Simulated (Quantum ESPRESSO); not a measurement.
# Magnetism of MnS against volume

MnS in the cubic space group Fm3̄m; a = 5.209 Å. Three magnetic states were followed over a range of volumes, computed with PBE+U in Quantum ESPRESSO (a plane-wave cutoff of 544 eV and 8 × 8 × 8 k-points), with U = 4 eV on Mn d; the cell was scaled and nothing relaxed.

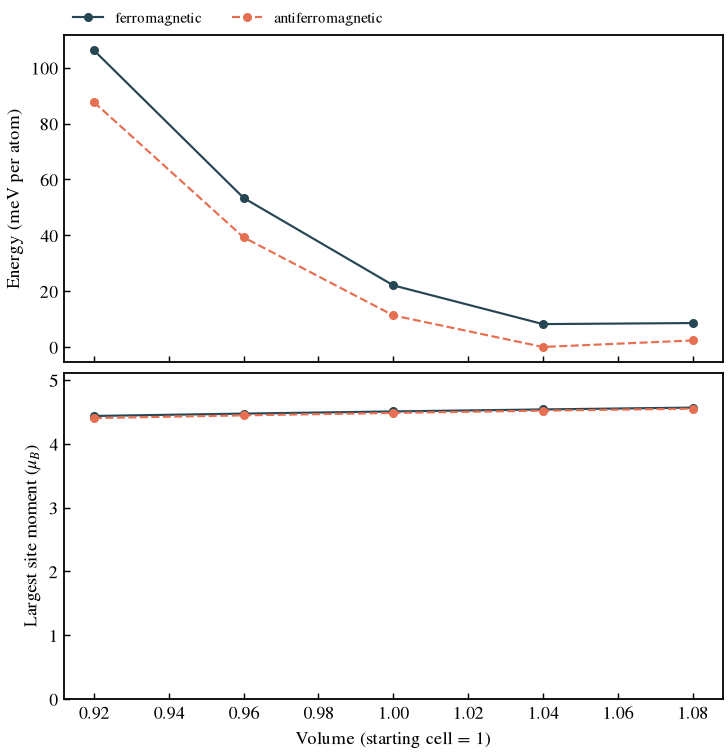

In the antiferromagnetic state 8 of 12 magnetic neighbours at 3.68 Å are antiparallel. Of the states tried, the antiferromagnetic one is lowest at every volume. In the antiferromagnetic state the largest moment grows from 4.40 to 4.55 μB as the cell expands from 0.92 to 1.08. A run without spin lies far above, by 2333 meV per atom in the starting cell, and isn't drawn. The measured Néel temperature is about 150 K (arXiv:1108.4537), though the pattern of that order isn't compared here.

Measured cost of this study's runs, whether or not they are used above (Quantum ESPRESSO's pw.x, SCF, MnS, cutoff 544.2 eV), all on 2 MPI ranks of AMD EPYC 9R45 (Zen 5), shared host:

| level | atoms | k-mesh | runs | wall time |
| --- | --- | --- | --- | --- |
| PBE+U, spin-polarised | 2 | 8×8×8 | 5 | 7.9 to 8.9 s each |
| PBE+U, spin-polarised | 4 | 8×4×8 | 5 | 49 to 55 s each |
| PBE+U | 2 | 8×8×8 | 5 | 5.5 to 6.3 s each |

[This study's Quantum ESPRESSO runs used version 7.5.]
